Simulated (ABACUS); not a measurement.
Run report: Co, band-structure run

System: Co (P6₃/mmc, 2 atoms in the cell).
Method: Kohn-Sham DFT of a periodic cell, PBE, PseudoDojo NC SR 0.5 PBE standard, spin-polarised (ABACUS 3.10.1).

The structure derives from a Materials Project entry. It belongs to a series of runs on one base structure; here: bands on the converged density.

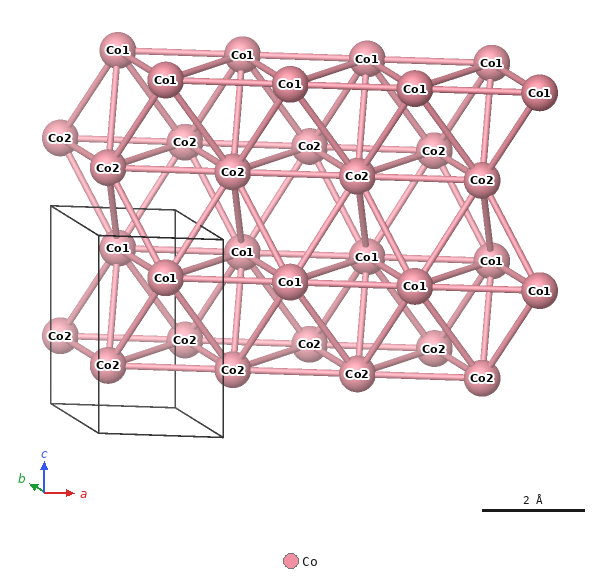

*The structure (ball-and-stick view of the cell of the calculation, repeated 4 × 2 × 2, seen slightly off an axis; atoms are numbered from 1 in the order of the input).*

Near neighbours in the crystal (not all of them lie inside the picture): Co has 12 Co at 2.47 Å.

Input:
```
INPUT_PARAMETERS
suffix              Co
calculation         nscf
basis_type          lcao
pseudo_dir          ./
orbital_dir         ./
symmetry            -1
dft_functional      pbe
ecutwfc             100.0
pseudo_rcut         10
nspin               2
nbands              20
ks_solver           scalapack_gvx
smearing_method     fd
smearing_sigma      0.00367493
scf_thr             1e-07
scf_nmax            100
mixing_type         broyden
mixing_beta         0.4
init_chg            file
out_band            1
```

File STRU:
```
ATOMIC_SPECIES
Co 58.9332 Co.upf

NUMERICAL_ORBITAL
Co_confined-atom_7au_2s1p1d.orb

LATTICE_CONSTANT
1.8897261246

LATTICE_VECTORS
2.4719999032 0.0000000000 0.0000000000
-1.2359999516 2.1408147143 0.0000000000
0.0000000000 0.0000000000 4.0211440800

ATOMIC_POSITIONS
Direct

Co
0.0
2
0.6666666667 0.3333333333 0.7500000000 1 1 1 mag 2
0.3333333333 0.6666666667 0.2500000000 1 1 1 mag 2
```

File KPT:
```
K_POINTS
12
Line
0.00000000 0.00000000 0.00000000 10 // G
0.50000000 0.00000000 0.00000000 10 // M
0.33333333 0.33333333 0.00000000 10 // K
0.00000000 0.00000000 0.00000000 10 // G
0.00000000 0.00000000 0.50000000 10 // A
0.50000000 0.00000000 0.50000000 10 // L
0.33333333 0.33333333 0.50000000 10 // H
0.00000000 0.00000000 0.50000000 1 // A
0.50000000 0.00000000 0.50000000 10 // L
0.50000000 0.00000000 0.00000000 1 // M
0.33333333 0.33333333 0.00000000 10 // K
0.33333333 0.33333333 0.50000000 1 // H
```

Hardware: 4 threads of Intel Xeon (Sapphire Rapids), 16 GiB of memory available, shared host.

Run as:
```bash
OMP_NUM_THREADS=1 mpirun -np 4 abacus > log
```

Output:
```
ABACUS v3.10.1

               Atomic-orbital Based Ab-initio Computation at UStc

 ------------------------------------------------------------------------------------

 READING GENERAL INFORMATION
                           global_out_dir = OUT.Co/
                           global_in_card = INPUT
                               pseudo_dir = ./
                              orbital_dir = ./
                                    DSIZE = 4
                                    GSIZE = 1

 READING UNITCELL INFORMATION
                                    ntype = 1
                  lattice constant (Bohr) = 1.88973
              lattice constant (Angstrom) = 1

 READING ATOM TYPE 1
                               atom label = Co
                      L=0, number of zeta = 2
                      L=1, number of zeta = 1
                      L=2, number of zeta = 1
             number of atom for this type = 2
               magnetization of element 1 = 2

                        TOTAL ATOM NUMBER = 2
DIRECT COORDINATES
    atom                   x                   y                   z     mag                  vx                  vy                  vz
taud_Co1            0.6666666667        0.3333333333        0.7500000000  2.0000        0.0000000000        0.0000000000        0.0000000000
taud_Co2            0.3333333333        0.6666666667        0.2500000000  2.0000        0.0000000000        0.0000000000        0.0000000000

                          Volume (Bohr^3) = 143.606
                             Volume (A^3) = 21.2802

 Lattice vectors: (Cartesian coordinate: in unit of a_0)
               +2.472                  +0                  +0
               -1.236            +2.14081                  +0
                   +0                  +0            +4.02114
 Reciprocal vectors: (Cartesian coordinate: in unit of 2 pi/a_0)
            +0.404531           +0.233556                  -0
                   -0           +0.467112                  -0
                   +0                  -0           +0.248685
 The esolver type has been set to : ksdft_lcao

                PAO radial cut off (Bohr) = 10

 Read in pseudopotential file is Co.upf
                     pseudopotential type = NC
          exchange-correlation functional = PBE
                 nonlocal core correction = 1
                        valence electrons = 17
                                     lmax = 2
                           number of zeta = 4
                     number of projectors = 6
                           L of projector = 0
                           L of projector = 0
                           L of projector = 1
                           L of projector = 1
                           L of projector = 2
                           L of projector = 2
     initial pseudo atomic orbital number = 20
 The readin total magnetization is 4

 SETUP THE ELECTRONS NUMBER
            electron number of element Co = 17
      total electron number of element Co = 34
            AUTOSET number of electrons:  = 34
                           occupied bands = 17
                                   NLOCAL = 20
                                   NBANDS = 20
                                   NBANDS = 20
                                   NLOCAL = 20

%%%%%%%%%%%%%%%%%%%%%%%%%%%%%%%%%%%%%%%%%%%%%%%%%%%%%%%%%%%%%%%%%%%%%%%%%%%%%%%%%%%%%%%%%%%%%%%%%%%%%%%%%%
 Warning: the number of valence electrons in pseudopotential > 9 for Co: [Ar] 3d7 4s2
 Pseudopotentials with additional electrons can yield (more) accurate outcomes, but may be less efficient.
 If you're confident that your chosen pseudopotential is appropriate, you can safely ignore this warning.
%%%%%%%%%%%%%%%%%%%%%%%%%%%%%%%%%%%%%%%%%%%%%%%%%%%%%%%%%%%%%%%%%%%%%%%%%%%%%%%%%%%%%%%%%%%%%%%%%%%%%%%%%%

 SETUP THE PLANE WAVE BASIS
 energy cutoff for charge/potential (unit:Ry) = 400
            fft grid for charge/potential = [ 30, 30, 50 ]
                        fft grid division = [ 5, 5, 5 ]
        big fft grid for charge/potential = [ 6, 6, 10 ]
                                     nbxx = 108
                                     nrxx = 13500

 SETUP PLANE WAVES FOR CHARGE/POTENTIAL
                    number of plane waves = 19411
                         number of sticks = 595

 PARALLEL PW FOR CHARGE/POTENTIAL
     PROC   COLUMNS(POT)             PW
        1            148           4850
        2            149           4853
        3            149           4855
        4            149           4853
 --------------- sum -------------------
        4            595          19411
                            number of |g| = 945
                                  max |g| = 36.1242
                                  min |g| = 0.218194

----------- Double Check Mixing Parameters Begin ------------
mixing_type: broyden
mixing_beta: 0.4
mixing_gg0: 1
mixing_gg0_min: 0.1
mixing_beta_mag: 1.6
mixing_gg0_mag: 0
mixing_ndim: 8
----------- Double Check Mixing Parameters End ------------

 SETUP K-POINTS
                                    nspin = 2
                                   nkstot = 93
K-POINTS DIRECT COORDINATES
 KPOINTS    DIRECT_X    DIRECT_Y    DIRECT_Z  WEIGHT
       1  0.00000000  0.00000000  0.00000000  1.0000
       2  0.05000000  0.00000000  0.00000000  1.0000
       3  0.10000000  0.00000000  0.00000000  1.0000
       4  0.15000000  0.00000000  0.00000000  1.0000
       5  0.20000000  0.00000000  0.00000000  1.0000
       6  0.25000000  0.00000000  0.00000000  1.0000
       7  0.30000000  0.00000000  0.00000000  1.0000
       8  0.35000000  0.00000000  0.00000000  1.0000
       9  0.40000000  0.00000000  0.00000000  1.0000
      10  0.45000000  0.00000000  0.00000000  1.0000
      11  0.50000000  0.00000000  0.00000000  1.0000
      12  0.48333333  0.03333333  0.00000000  1.0000
      13  0.46666667  0.06666667  0.00000000  1.0000
      14  0.45000000  0.10000000  0.00000000  1.0000
      15  0.43333333  0.13333333  0.00000000  1.0000
      16  0.41666666  0.16666666  0.00000000  1.0000
      17  0.40000000  0.20000000  0.00000000  1.0000
      18  0.38333333  0.23333333  0.00000000  1.0000
      19  0.36666666  0.26666666  0.00000000  1.0000
      20  0.35000000  0.30000000  0.00000000  1.0000
      21  0.33333333  0.33333333  0.00000000  1.0000
      22  0.30000000  0.30000000  0.00000000  1.0000
      23  0.26666666  0.26666666  0.00000000  1.0000
      24  0.23333333  0.23333333  0.00000000  1.0000
      25  0.20000000  0.20000000  0.00000000  1.0000
      26  0.16666666  0.16666666  0.00000000  1.0000
      27  0.13333333  0.13333333  0.00000000  1.0000
      28  0.10000000  0.10000000  0.00000000  1.0000
      29  0.06666667  0.06666667  0.00000000  1.0000
      30  0.03333333  0.03333333  0.00000000  1.0000
[... 63 further k points ...]

           k-point number in this process = 93
       minimum distributed K point number = 93
                             nks(nspin=2) = 186
                          nkstot(nspin=2) = 186

[... K-POINTS CARTESIAN COORDINATES: 186 rows ...]

[... K-POINTS DIRECT COORDINATES: 186 rows ...]

 SETUP PLANE WAVES FOR WAVE FUNCTIONS
     energy cutoff for wavefunc (unit:Ry) = 100
              fft grid for wave functions = [ 30, 30, 50 ]
                    number of plane waves = 3213
                         number of sticks = 187

 PARALLEL PW FOR WAVE FUNCTIONS
     PROC   COLUMNS(POT)             PW
        1             47            803
        2             47            805
        3             46            802
        4             47            803
 --------------- sum -------------------
        4            187           3213

 SET NONLOCAL PSEUDOPOTENTIAL PROJECTORS
 max number of nonlocal projetors among all species is 6

 -------------------------------------------
 NONSELF-CONSISTENT
 -------------------------------------------

 SETUP SEARCHING RADIUS FOR PROGRAM TO SEARCH ADJACENT ATOMS
                  longest orb rcut (Bohr) = 7
   longest nonlocal projector rcut (Bohr) = 1.7
                     search radius (Bohr) = 17.4
              searching radius is (Bohr)) = 17.4
         searching radius unit is (Bohr)) = 1.89
                         PeriodicBoundary = 1
                        Radius(unit:lat0) = 9.21
                                   glayer = [ 6, 6, 4 ]
                             glayer_minus = [ 5, 5, 3 ]

Find the coordinate range of the input atom(unit:lat0).
                                  min_tau = [ -18.5, -9.99, -11.1 ]
                                  max_tau = [ 19.8, 12.1, 15.1 ]
                                BoxNumber = [ 11, 11, 7 ]

 SETUP EXTENDED REAL SPACE GRID FOR GRID INTEGRATION
                          real space grid = [ 30, 30, 50 ]
                 big cell numbers in grid = [ 6, 6, 10 ]
             meshcell numbers in big cell = [ 5, 5, 5 ]
                        extended fft grid = [ 11, 11, 10 ]
                dimension of extened grid = [ 29, 29, 31 ]
                            UnitCellTotal = 100
              Atom number in sub-FFT-grid = 2
    Local orbitals number in sub-FFT-grid = 20
                                ParaV.nnr = 11350
                                 init_chg = file
 try to read charge from file
 Read in the charge density: OUT.Co//Co-CHARGE-DENSITY.restart

 LCAO ALGORITHM --------------- ION=   1  ELEC=   1--------------------------------
[... levels at 186 k points of this process ...]

          total magnetism (Bohr mag/cell) = 3.24362
       absolute magnetism (Bohr mag/cell) = 3.24413
                        nelec for spin up = 18.6218
                      nelec for spin down = 15.3782

 Density error is 0.00000000000
----------------------------------------------------------
     Energy           Rydberg                 eV
----------------------------------------------------------
 E_KohnSham     -611.5339001394      -8320.3455620593
 E_KS(sigma->0) -611.5335380892      -8320.3406361131
 E_Harris       -611.5339001394      -8320.3455620593
 E_band         -22.1113496403       -300.8403455788
 E_one_elec     -256.1356673127      -3484.9045364855
 E_Hartree      160.1259638128       2178.6255055958
 E_xc           -113.8862316547      -1549.5016742521
 E_Ewald        -401.6372408843      -5464.5550050251
 E_entropy(-TS) -0.0007241005        -0.0098518924
 E_descf        0.0000000000         0.0000000000
 E_exx          0.0000000000         0.0000000000
 E_Fermi        1.7524924157         23.8438825551
----------------------------------------------------------

 charge density convergence is achieved
 final etot is -8320.3455621 eV
 EFERMI = 23.843882555 eV

 STATE ENERGY(eV) AND OCCUPATIONS    NSPIN == 2
SPIN UP :
 1/93 kpoint (Cartesian) = 0.0000 0.0000 0.0000 (609 pws)
       1       -70.3535      0.0107527
       2       -70.2785      0.0107527
       3       -34.2321      0.0107527
       4       -33.8719      0.0107527
       5       -33.8719      0.0107527
       6       -33.8159      0.0107527
       7       -33.8133      0.0107527
       8       -33.8133      0.0107527
       9        10.6263      0.0107527
      10        16.5644      0.0107527
      11        20.9516      0.0107527
      12        21.0092      0.0107527
      13        21.0092      0.0107527
      14        21.4145      0.0107527
      15        21.4145      0.0107527
      16        21.8882      0.0107527
      17        21.8882      0.0107527
      18        23.2376      0.0107526
      19        23.2376      0.0107526
      20        28.8920    1.52945e-46

 2/93 kpoint (Cartesian) = 0.020227 0.011678 0.0000 (609 pws)
       1       -70.3518      0.0107527
       2       -70.2776      0.0107527
       3       -34.2290      0.0107527
       4       -33.8801      0.0107527
       5       -33.8744      0.0107527
       6       -33.8218      0.0107527
       7       -33.8172      0.0107527
       8       -33.8145      0.0107527
       9        10.7199      0.0107527
      10        16.6465      0.0107527
      11        20.8226      0.0107527
      12        21.0628      0.0107527
      13        21.1245      0.0107527
      14        21.3849      0.0107527
      15        21.4617      0.0107527
      16        21.8370      0.0107527
      17        21.8543      0.0107527
      18        23.1196      0.0107527
      19        23.2519      0.0107526
      20        28.8958    1.41479e-46

 3/93 kpoint (Cartesian) = 0.040453 0.023356 0.0000 (611 pws)
       1       -70.3468      0.0107527
       2       -70.2752      0.0107527
       3       -34.2199      0.0107527
       4       -33.9037      0.0107527
       5       -33.8815      0.0107527
       6       -33.8466      0.0107527
       7       -33.8212      0.0107527
       8       -33.8182      0.0107527
       9        10.9984      0.0107527
      10        16.8877      0.0107527
      11        20.6390      0.0107527
      12        21.2203      0.0107527
      13        21.2381      0.0107527
      14        21.3401      0.0107527
      15        21.5997      0.0107527
      16        21.6683      0.0107527
      17        21.7602      0.0107527
      18        22.8132      0.0107527
      19        23.2891      0.0107525
      20        28.9141    9.82425e-47

 4/93 kpoint (Cartesian) = 0.060680 0.035033 0.0000 (607 pws)
       1       -70.3388      0.0107527
       2       -70.2715      0.0107527
       3       -34.2051      0.0107527
       4       -33.9405      0.0107527
       5       -33.8924      0.0107527
       6       -33.8847      0.0107527
       7       -33.8278      0.0107527
       8       -33.8240      0.0107527
       9        11.4549      0.0107527
      10        17.2688      0.0107527
      11        20.4349      0.0107527
      12        21.1369      0.0107527
      13        21.3403      0.0107527
      14        21.4709      0.0107527
      15        21.5068      0.0107527
      16        21.6238      0.0107527
      17        21.8185      0.0107527
      18        22.4449      0.0107527
      19        23.3372      0.0107523
      20        28.9705    3.18144e-47

 5/93 kpoint (Cartesian) = 0.080906 0.046711 0.0000 (610 pws)
       1       -70.3286      0.0107527
       2       -70.2673      0.0107527
       3       -34.1852      0.0107527
       4       -33.9867      0.0107527
       5       -33.9319      0.0107527
       6       -33.9058      0.0107527
       7       -33.8372      0.0107527
       8       -33.8317      0.0107527
       9        12.0779      0.0107527
      10        17.7418      0.0107527
      11        20.2646      0.0107527
      12        20.8443      0.0107527
      13        20.9838      0.0107527
      14        21.4649      0.0107527
      15        21.7614      0.0107527
      16        21.7960      0.0107527
      17        22.1011      0.0107527
      18        22.1311      0.0107527
      19        23.3854      0.0107516
      20        29.1215    1.55086e-48

 6/93 kpoint (Cartesian) = 0.10113 0.058389 0.0000 (614 pws)
       1       -70.3171      0.0107527
       2       -70.2633      0.0107527
       3       -34.1611      0.0107527
       4       -34.0373      0.0107527
       5       -33.9830      0.0107527
       6       -33.9203      0.0107527
       7       -33.8493      0.0107527
       8       -33.8403      0.0107527
       9        12.8504      0.0107527
      10        18.1821      0.0107527
      11        20.2526      0.0107527
      12        20.2693      0.0107527
      13        20.8515      0.0107527
      14        21.3010      0.0107527
      15        21.8851      0.0107527
      16        22.0855      0.0107527
      17        22.1682      0.0107527
      18        22.4249      0.0107527
      19        23.4273      0.0107501
      20        29.4897    9.82926e-52

[... levels at 180 further k points ...]

 --------------------------------------------
 !FINAL_ETOT_IS -8320.345562059307 eV
 --------------------------------------------

 Output bands in file: OUT.Co/BANDS_1.dat

 Output bands in file: OUT.Co/BANDS_2.dat
```

Standard output:
```
ABACUS v3.10.1

               Atomic-orbital Based Ab-initio Computation at UStc

%%%%%%%%%%%%%%%%%%%%%%%%%%%%%%%%%%%%%%%%%%%%%%%%%%%%%%%%%%%%%%%%%%%%%%%%%%%%%%%%%%%%%%%%%%%%%%%%%%%%%%%%%
 Warning: the number of valence electrons in pseudopotential > 9 for Co: [Ar] 3d7 4s2
 Pseudopotentials with additional electrons can yield (more) accurate outcomes, but may be less efficient.
 If you're confident that your chosen pseudopotential is appropriate, you can safely ignore this warning.
%%%%%%%%%%%%%%%%%%%%%%%%%%%%%%%%%%%%%%%%%%%%%%%%%%%%%%%%%%%%%%%%%%%%%%%%%%%%%%%%%%%%%%%%%%%%%%%%%%%%%%%%%

 UNIFORM GRID DIM        : 30 * 30 * 50
 UNIFORM GRID DIM(BIG)   : 6 * 6 * 10
 ---------------------------------------------------------
 ---------------------------------------------------------
 SPIN    KPOINTS         PROCESSORS  THREADS     NBASE
 2       186             4           4           20
 ---------------------------------------------------------
 Use Systematically Improvable Atomic bases
 ---------------------------------------------------------
 ELEMENT ORBITALS        NBASE       NATOM       XC
 Co      2s1p1d-7au      10          2
 ---------------------------------------------------------
 Initial plane wave basis and FFT box
 ---------------------------------------------------------
 -------------------------------------------
 NONSELF-CONSISTENT :
 -------------------------------------------
 START CHARGE      : file
 ITER      TMAG       AMAG        ETOT/eV          EDIFF/eV         DRHO     TIME/s
 GV1      3.24e+00   3.24e+00  -8.32034556e+03   0.00000000e+00   0.0000e+00   0.54
```

Results in brief:

- outcome: converged
- space group (tolerance 0.01 Å): P6₃/mmc (194)
- electrons treated: 34
- Fermi energy of the self-consistent step: 23.962 eV
- net moment of the cell: 3.24 μB
- integrated absolute moment: 3.24 μB
- wall time: 0.83 s (CPU time 3.1 s)
- peak memory: 0.36 GiB

Settings chosen away from the usual ones: bands on the converged density. The settings depart from the standard set-up of this series, which can bear on the numbers. Points of doubt noted for this run: home made orbitals.
